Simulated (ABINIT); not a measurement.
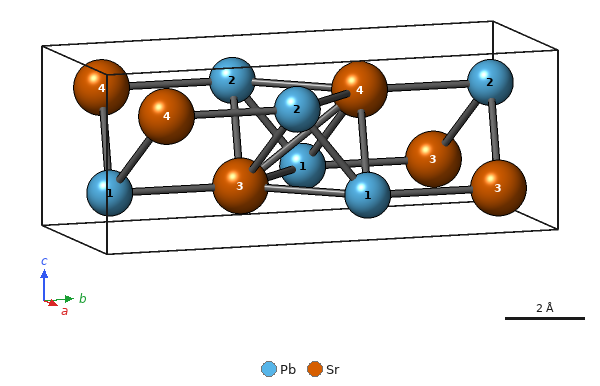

*The input geometry (ball-and-stick view of the cell 2 times as large as that of the calculation, set on its symmetry axes, seen slightly off an axis; atoms are numbered from 1 in the order of the input). An atom can appear more than once, as a periodic image.*

# Positron calculation, with input and output: SrPb (part 1 of 2)

System: SrPb (Cmcm, 4 atoms in the cell).
Method: Kohn-Sham DFT of a periodic cell, PBEsol, JTH PAW PBE v2.0 sp, no spin polarisation (ABINIT 10.8.3).

The structure derives from an entry of the Crystallography Open Database.

## Input
```
# Datasets
ndtset 2

# Pseudopotentials
pp_dirpath "./"
pseudos "Pb.GGA_PBE-JTH_sp.xml, Sr.GGA_PBE-JTH.xml"

# Structure
acell 6.6097130044 6.6097130044 4.648 Angstrom
rprim
     0.3795928807    -0.9251536331     0.0000000000
     0.3795928807     0.9251536331     0.0000000000
     0.0000000000     0.0000000000     1.0000000000
ntypat 2
znucl 82 38
natom 4
typat 1 1 2 2
chkprim 0
chksymtnons 0
tolsym 1.0e-6
xred
   0.4220000000   0.5780000000            1/4
   0.5780000000   0.4220000000            3/4
   0.1320000000   0.8680000000            1/4
   0.8680000000   0.1320000000            3/4

# Plane-wave basis
ecut 11.0
pawecutdg 22.0

# Exchange and correlation
ixc -116133

# SCF cycle
nstep 80

# Output
iomode 3
prteig 0
prtebands 0
prtwf 0

# Dataset 1: electrons
kptopt1 1
ngkpt1 4 4 4
nshiftk1 1
shiftk1 0.0 0.0 0.0
nband1 18
occopt1 6
tsmear1 0.00367493
tolvrs1 1.0e-10
prtden1 1

# Dataset 2: positron in the electrons' density
positron2 1
ixcpositron2 3
getden2 1
kptopt2 0
nkpt2 1
kpt2 0.0 0.0 0.0
nband2 1
occopt2 2
occ2 1.0
posocc2 1.0
toldfe2 1.0e-7
nline2 10
nnsclo2 2
optforces2 0
optstress2 0
prtden2 0
```

Run on 1 thread of Intel Xeon (Granite Rapids), 96 GiB of memory available, shared host.

Run as:
```bash
abinit run.abi > log 2>&1
```

## Log
```
.Version 10.8.3 of ABINIT
 DATASET    1 : space group Cm c m (# 63); Bravais oC (1-face-center ortho.)
================================================================================
 Values of the parameters that define the memory need for DATASET  1.
     intxc =       0    ionmov =       0      iscf =      17    lmnmax =      18
     lnmax =       6     mgfft =      40  mpssoang =       3    mqgrid =    3001
     natom =       4  nloc_mem =       2    nspden =       1   nspinor =       1
    nsppol =       1      nsym =       8    n1xccc =       1    ntypat =       2
    occopt =       6   xclevel =       2
       mpw =        1699          nfft =       48000          nkpt =          21
 PAW method is used; the additional fine FFT grid is defined by:
   mgfftf=        54    nfftf =    116640
================================================================================
================================================================================

 DATASET    2 : space group Cm c m (# 63); Bravais oC (1-face-center ortho.)
================================================================================
 Values of the parameters that define the memory need for DATASET  2.
     intxc =       0    ionmov =       0      iscf =      17    lmnmax =      18
     lnmax =       6     mgfft =      40  mpssoang =       3    mqgrid =    3001
     natom =       4  nloc_mem =       2    nspden =       1   nspinor =       1
    nsppol =       1      nsym =       8    n1xccc =       1    ntypat =       2
    occopt =       2   xclevel =       2
       mpw =         838          nfft =       48000          nkpt =           1
 PAW method is used; the additional fine FFT grid is defined by:
   mgfftf=        54    nfftf =    116640
================================================================================
================================================================================

--------------------------------------------------------------------------------
------------- Echo of variables that govern the present computation ------------
--------------------------------------------------------------------------------
 -outvars: echo values of preprocessed input variables --------
            acell      1.2490547349E+01  1.2490547349E+01  8.7834470332E+00 Bohr
              amu      2.07200000E+02  8.76200000E+01
          chkprim           0
      chksymtnons           0
             ecut      1.10000000E+01 Hartree
           getden1          0
           getden2          1
              ixc     -116133
      ixcpositron1          1
      ixcpositron2          3
           jdtset        1    2
           kptopt1          1
           kptopt2          0
         kptrlatt        4    0    0      0    4    0      0    0    4
          kptrlen1     3.51337881E+01
          kptrlen2     3.00000000E+01
            natom           4
            nband1         18
            nband2          1
           ndtset           2
            ngfft          40      40      30
          ngfftdg          54      54      40
             nkpt1         21
             nkpt2          1
            nline1          4
            nline2         10
           nnsclo1          0
           nnsclo2          2
            nstep          80
             nsym           8
           ntypat           2
           occopt1          6
           occopt2          2
        optforces1          2
        optforces2          0
        optstress1          1
        optstress2          0
        pawecutdg      2.20000000E+01 Hartree
         positron1          0
         positron2          1
           prtden1          1
           prtden2          0
        prtebands           0
           prteig           0
            prtwf           0
            rprim      3.7959288070E-01 -9.2515363310E-01  0.0000000000E+00
                       3.7959288070E-01  9.2515363310E-01  0.0000000000E+00
                       0.0000000000E+00  0.0000000000E+00  1.0000000000E+00
           shiftk1     0.00000000E+00  0.00000000E+00  0.00000000E+00
           shiftk2     5.00000000E-01  5.00000000E-01  5.00000000E-01
          spgroup          63
           toldfe1     0.00000000E+00 Hartree
           toldfe2     1.00000000E-07 Hartree
           tolsym      1.00000000E-06
           tolvrs1     1.00000000E-10
           tolvrs2     0.00000000E+00
           tsmear1     3.67493000E-03 Hartree
           tsmear2     1.00000000E-02 Hartree
            typat      1  1  2  2
           useylm           1
           xangst      2.5089999999E+00  9.5393999996E-01  1.1620000000E+00
                       2.5089999999E+00 -9.5393999996E-01  3.4860000000E+00
                       2.5089999999E+00  4.5006399998E+00  1.1620000000E+00
                       2.5089999999E+00 -4.5006399998E+00  3.4860000000E+00
            xcart      4.7413228498E+00  1.8026853405E+00  2.1958617583E+00
                       4.7413228498E+00 -1.8026853405E+00  6.5875852749E+00
                       4.7413228498E+00  8.5049769910E+00  2.1958617583E+00
                       4.7413228498E+00 -8.5049769910E+00  6.5875852749E+00
             xred      4.2200000000E-01  5.7800000000E-01  2.5000000000E-01
                       5.7800000000E-01  4.2200000000E-01  7.5000000000E-01
                       1.3200000000E-01  8.6800000000E-01  2.5000000000E-01
                       8.6800000000E-01  1.3200000000E-01  7.5000000000E-01
            znucl       82.00000   38.00000

================================================================================

 chkinp: Checking input parameters for consistency, jdtset=   1.

 chkinp: Checking input parameters for consistency, jdtset=   2.

================================================================================
== DATASET  1 ==================================================================

--- !DatasetInfo
iteration_state: {dtset: 1, }
dimensions: {natom: 4, nkpt: 21, mband: 18, nsppol: 1, nspinor: 1, nspden: 1, mpw: 1699, }
cutoff_energies: {ecut:  11.0, pawecutdg:  22.0, }
electrons: {nelect:   2.80000000E+01, charge:   0.00000000E+00, occopt:   6.00000000E+00, tsmear:   3.67493000E-03, }
meta: {optdriver: 0, ionmov: 0, optcell: 0, iscf: 17, paral_kgb: 0, }
...

 Real(R)+Recip(G) space primitive vectors, cartesian coordinates (Bohr,Bohr^-1):
 R(1)=  4.7413228-11.5556753  0.0000000  G(1)=  0.1054558 -0.0432688  0.0000000
 R(2)=  4.7413228 11.5556753  0.0000000  G(2)=  0.1054558  0.0432688  0.0000000
 R(3)=  0.0000000  0.0000000  8.7834470  G(3)=  0.0000000  0.0000000  0.1138505
 Unit cell volume ucvol=  9.6247585E+02 bohr^3
 Angles (23,13,12)=  9.00000000E+01  9.00000000E+01  1.35383066E+02 degrees

 Coarse grid specifications (used for wave-functions):

 getcut: wavevector=  0.0000  0.0000  0.0000  ngfft=  40  40  30
         ecut(hartree)=     11.000   => boxcut(ratio)=   2.14525

 Fine grid specifications (used for densities):

 getcut: wavevector=  0.0000  0.0000  0.0000  ngfft=  54  54  40
         ecut(hartree)=     22.000   => boxcut(ratio)=   2.04769

--- Pseudopotential description ------------------------------------------------
- pspini: atom type   1  psp file is ./Pb.GGA_PBE-JTH_sp.xml
 Pseudopotential format is: paw10
 basis_size (lnmax)=  5 (lmn_size= 13), orbitals=   0   0   1   1   2
 Spheres core radius: rc_sph= 2.91365156
 Shapefunction is SIN type: shapef(r)=[sin(pi*r/rshp)/(pi*r/rshp)]**2
 Radius for shape functions =  2.21205640
 Compensation charge density is not taken into account in XC energy/potential

- pspini: atom type   2  psp file is ./Sr.GGA_PBE-JTH.xml
 Pseudopotential format is: paw10
 basis_size (lnmax)=  6 (lmn_size= 18), orbitals=   0   0   1   1   2   2
 Spheres core radius: rc_sph= 2.20669967
 Shapefunction is SIN type: shapef(r)=[sin(pi*r/rshp)/(pi*r/rshp)]**2
 Radius for shape functions =  1.70850426
 Compensation charge density is not taken into account in XC energy/potential

   3.59338678E+03                                ecore*ucvol(ha*bohr**3)
--------------------------------------------------------------------------------

================================================================================

--- !BeginCycle
iteration_state: {dtset: 1, }
solver: {iscf: 17, nstep: 80, nline: 4, wfoptalg: 10, }
tolerances: {tolvrs: 1.00E-10, }
...

     iter   Etot(hartree)      deltaE(h)  residm     nres2
 ETOT  1  -68.867094135613    -6.887E+01 3.649E-01 4.885E+00
 ETOT  2  -69.577641239368    -7.105E-01 1.771E-02 2.686E+00
 ETOT  3  -69.570046277669     7.595E-03 5.301E-03 1.020E+00
 ETOT  4  -69.564835277618     5.211E-03 2.570E-03 2.462E-02
 ETOT  5  -69.564826401146     8.876E-06 1.745E-03 1.056E-02
 ETOT  6  -69.564785792044     4.061E-05 7.326E-04 1.595E-04
 ETOT  7  -69.564787232213    -1.440E-06 3.360E-04 1.706E-04
 ETOT  8  -69.564786479291     7.529E-07 2.654E-04 2.610E-06
 ETOT  9  -69.564786476796     2.496E-09 6.868E-04 4.455E-07
 ETOT 10  -69.564786474397     2.399E-09 8.584E-04 8.671E-09
 ETOT 11  -69.564786474395     2.359E-12 1.374E-03 5.383E-10
 ETOT 12  -69.564786474394     2.416E-13 9.855E-04 3.841E-11

 At SCF step   12       nres2   =  3.84E-11 < tolvrs=  1.00E-10 =>converged.

 Cartesian components of stress tensor (hartree/bohr^3)
  sigma(1 1)=  1.45513454E-05  sigma(3 2)=  0.00000000E+00
  sigma(2 2)=  1.33195666E-06  sigma(3 1)=  0.00000000E+00
  sigma(3 3)= -6.09891490E-05  sigma(2 1)=  0.00000000E+00

--- !ResultsGS
iteration_state: {dtset: 1, }
comment   : Summary of ground state results
lattice_vectors:
- [  4.7413228, -11.5556753,   0.0000000, ]
- [  4.7413228,  11.5556753,   0.0000000, ]
- [  0.0000000,   0.0000000,   8.7834470, ]
lattice_lengths: [  12.49055,   12.49055,    8.78345, ]
lattice_angles: [ 90.000,  90.000, 135.383, ] # degrees, (23, 13, 12)
lattice_volume:   9.6247585E+02
convergence: {deltae:  2.416E-13, res2:  3.841E-11, residm:  9.855E-04, diffor: null, }
etotal    :  -6.95647865E+01
entropy   :   0.00000000E+00
fermie    :   1.03061616E-01
cartesian_stress_tensor: # hartree/bohr^3
- [  1.45513454E-05,   0.00000000E+00,   0.00000000E+00, ]
- [  0.00000000E+00,   1.33195666E-06,   0.00000000E+00, ]
- [  0.00000000E+00,   0.00000000E+00,  -6.09891490E-05, ]
pressure_GPa:   4.4235E-01
xred      :
- [  4.2200E-01,   5.7800E-01,   2.5000E-01, Pb]
- [  5.7800E-01,   4.2200E-01,   7.5000E-01, Pb]
- [  1.3200E-01,   8.6800E-01,   2.5000E-01, Sr]
- [  8.6800E-01,   1.3200E-01,   7.5000E-01, Sr]
cartesian_forces: # hartree/bohr
- [  8.04147425E-19,   1.00882972E-02,  -4.59838583E-29, ]
- [ -1.53589404E-18,  -1.00882972E-02,   0.00000000E+00, ]
- [  1.90179698E-19,  -2.60570079E-03,  -1.14959646E-28, ]
- [  5.41566918E-19,   2.60570079E-03,   1.60943504E-28, ]
force_length_stats: {min:   2.60570079E-03, max:   1.00882972E-02, mean:   6.34699901E-03, }
...

 Integrated electronic density in atomic spheres:
 ------------------------------------------------
 Atom  Sphere_radius  Integrated_density
    1        2.91365          2.97625035
    2        2.91365          2.97625035
    3        2.20670          7.28153476
    4        2.20670          7.28153476

================================================================================

 ----iterations are completed or convergence reached----

 Mean square residual over all n,k,spin=   28.785E-07; max=  98.550E-05
 reduced coordinates (array xred) for    4 atoms
       0.422000000000      0.578000000000      0.250000000000
       0.578000000000      0.422000000000      0.750000000000
       0.132000000000      0.868000000000      0.250000000000
       0.868000000000      0.132000000000      0.750000000000
 rms dE/dt=  6.9515E-02; max dE/dt=  1.1658E-01; dE/dt below (all hartree)
    1       0.116577086735     -0.116577086735      0.000000000000
    2      -0.116577086735      0.116577086735     -0.000000000000
    3      -0.030110632182      0.030110632182      0.000000000000
    4       0.030110632182     -0.030110632182     -0.000000000000

 cartesian coordinates (angstrom) at end:
    1      2.50899999994045     0.95393999996396     1.16200000000000
    2      2.50899999994045    -0.95393999996396     3.48600000000000
    3      2.50899999994045     4.50063999982997     1.16200000000000
    4      2.50899999994045    -4.50063999982997     3.48600000000000

 cartesian forces (hartree/bohr) at end:
    1      0.00000000000000     0.01008829723207    -0.00000000000000
    2     -0.00000000000000    -0.01008829723207     0.00000000000000
    3      0.00000000000000    -0.00260570079258    -0.00000000000000
    4      0.00000000000000     0.00260570079258     0.00000000000000
 frms,max,avg= 4.2536929E-03 1.0088297E-02   0.000E+00  0.000E+00  0.000E+00 h/b
```

Cost: the ABINIT run behind this (4 atoms in its input) needed 18 s of wall time on one thread of Intel Xeon 6975P-C (Granite Rapids). The machine was shared, so the time is rough.
